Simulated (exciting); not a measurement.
# X-ray absorption near the Br K edge of MgBr₂: the core exciton

MgBr₂ in the trigonal space group P3̄m1, a = 3.810 Å and c = 6.260 Å. The absorbing Br atom has three Mg at 2.70 Å as nearest neighbours. The Br K edge comes from the Bethe–Salpeter equation on LDA bands in exciting, an all-electron program, with 28 empty bands on 5 × 5 × 2 k-points and a Lorentzian half width of 1.26 eV. The legend names which part of the interaction between the excited electron and the core hole is kept.

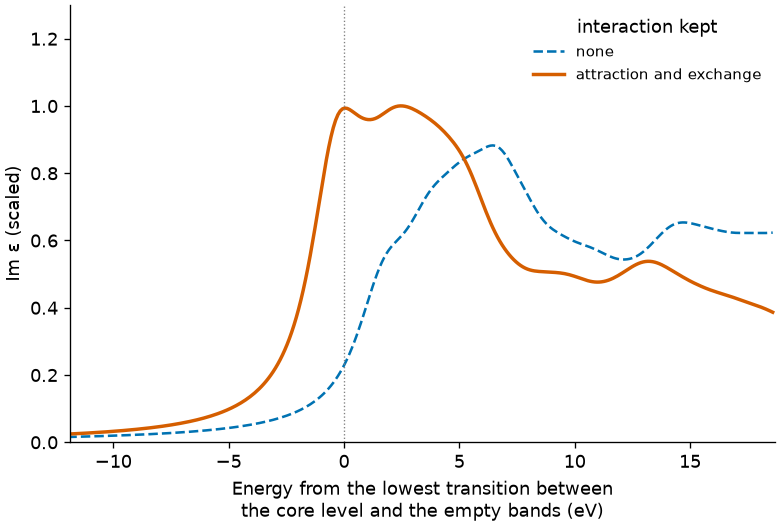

In the range drawn the curve without any interaction is highest at 6.4 eV, the one with the full interaction at 0.1 and 2.5 eV. Of the absorption drawn, the part below 3 eV rises from 16 to 37 %: the attraction between the electron and the hole moves weight down. The first bright line lies 0.7 eV below the plot's zero: there the electron is bound to the core hole, though the broadening merges the line with its neighbours. On 50 k-points such energies aren't converged. Leaving out the exchange part of the interaction changes the curve by at most 1 % of its height. Small wiggles at higher energy come partly from the coarse mesh. Absolute edge energies aren't given, since Kohn–Sham levels miss them by far.

Values given without a source come from calculations.

Wall times in the study that this comes from, which may hold more runs than are used here (exciting, LDA, LAPW, MgBr2, 3 atoms, k-mesh 5×5×2), on shared hosts:

| run | empty bands | hardware | runs | wall time |
| --- | --- | --- | --- | --- |
| SCF | – | 4 MPI ranks of Arm Neoverse V1 | 2 | 20 s each |
| core-level BSE | 28 | 4 MPI ranks of Arm Neoverse V1 | 1 | 12 min |
| independent-particle core spectrum, from stored matrix elements | 28 | 4 threads of Arm Neoverse V1 | 1 | 1.5 s |
| core-level BSE without exchange, from stored matrix elements | 28 | 4 threads of Arm Neoverse V1 | 1 | 12 s |

Each time is that of one step. Some steps read the files of earlier runs, which need not all be listed here.
